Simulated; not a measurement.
# Zr (P6_3/mmc, 2 atoms in the cell): in-plane stress against strain, fitted and tested on a withheld row

System: Zr (P6_3/mmc, 2 atoms in the cell), 2 Zr in the cell. From the study “Zr (P6_3/mmc, 2 atoms in the cell) under biaxial strain in the (0001) plane, that of a and b”.

Method: DFT LDA, scalar-relativistic, plane waves, PAW; PAW set soft_1. Settings shared by all rows: cutoff 420 eV, 15×15×8 k-mesh. The PAW files were made for PBE; the program adapts parts of them to the functional of the run, but their partial waves stay those of PBE, an approximation that was not tested in this session. Only the zone centre was solved, so an instability at another wavevector cannot show here.

Stress is positive in compression; energies are extrapolated to zero smearing, and E0 is that at rest; the edges not held and the atoms are relaxed in each cell; all runs use 15×15×8 k points and Methfessel-Paxton smearing of 0.2 eV.

The table, with one value held back:

| strain (%) | in-plane stress (GPa) |
| --- | --- |
| -4 | 4.70 |
| -3 | 3.83 |
| -2 | ? |
| -1 | 1.33 |
| 0 | 0.00 |
| 1 | -1.41 |
| 2 | -2.88 |
| 3 | -4.31 |
| 4 | -5.63 |

**Question.** Fit the rows given and predict the in-plane stress at strain = -2 %.

**Law.** Hooke's law makes the stress proportional to the strain at first, and higher-order elasticity bends the line, so a cubic is fitted; stress is positive in compression. In symbols, σ = c0 + c1 x + c2 x² + c3 x³, x in %, with in-plane stress in GPa.

**Fit.** Least squares on 8 rows gives c0 = -0.0013161, c1 = -1.4149, c2 = -0.028394 and c3 = 0.0075494.

```
strain (%)  computed     fit  computed − fit
        -4      4.70   4.721          -0.021
        -3      3.83   3.784           0.046
        -1      1.33   1.378          -0.048
         0      0.00  -0.001           0.001
         1     -1.41  -1.437           0.027
         2     -2.88  -2.884           0.004
         3     -4.31  -4.298          -0.012
         4     -5.63  -5.632           0.002
```

The slope at zero strain gives a biaxial modulus of −100 c1 = 141 GPa in the (0001) plane, that of a and b.

**Prediction.** At strain = -2 % the law predicts 2.655 GPa. The computed value is 2.63 GPa, 0.025 below the prediction (0.9 % of it). The row lies between fitted rows, so this is an interpolation. The miss is about equal to the rms residual of the fit, 0.027.

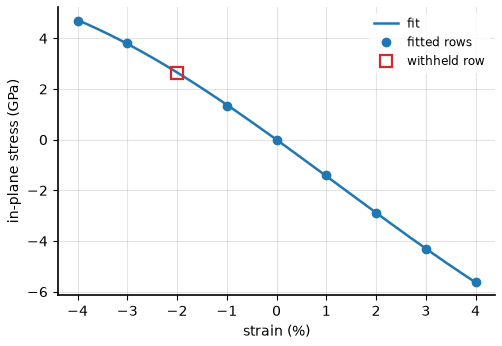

The rows, the fitted law and the withheld row.

Wall times in the study that this comes from, which may hold more runs than are used here (LDA, Zr, 2 atoms, k-mesh 15×15×8, cutoff 420 eV), all on 4 threads of Arm Neoverse V1, shared host:

| run | runs | wall time |
| --- | --- | --- |
| cell relaxation | 10 | 5.5 to 9.5 s each |
| DFPT phonons | 9 | 18 to 20 s each |

[Logs are printed without paths, hosts, clocks, repeated set-up lines and the standing remarks that a program may print on its own settings, such as how far it seeks lower states.]

[Hosts, paths, dates, database ids (printed as entryN), source tags and the programs' standing remarks are cut or masked in the printed files.]
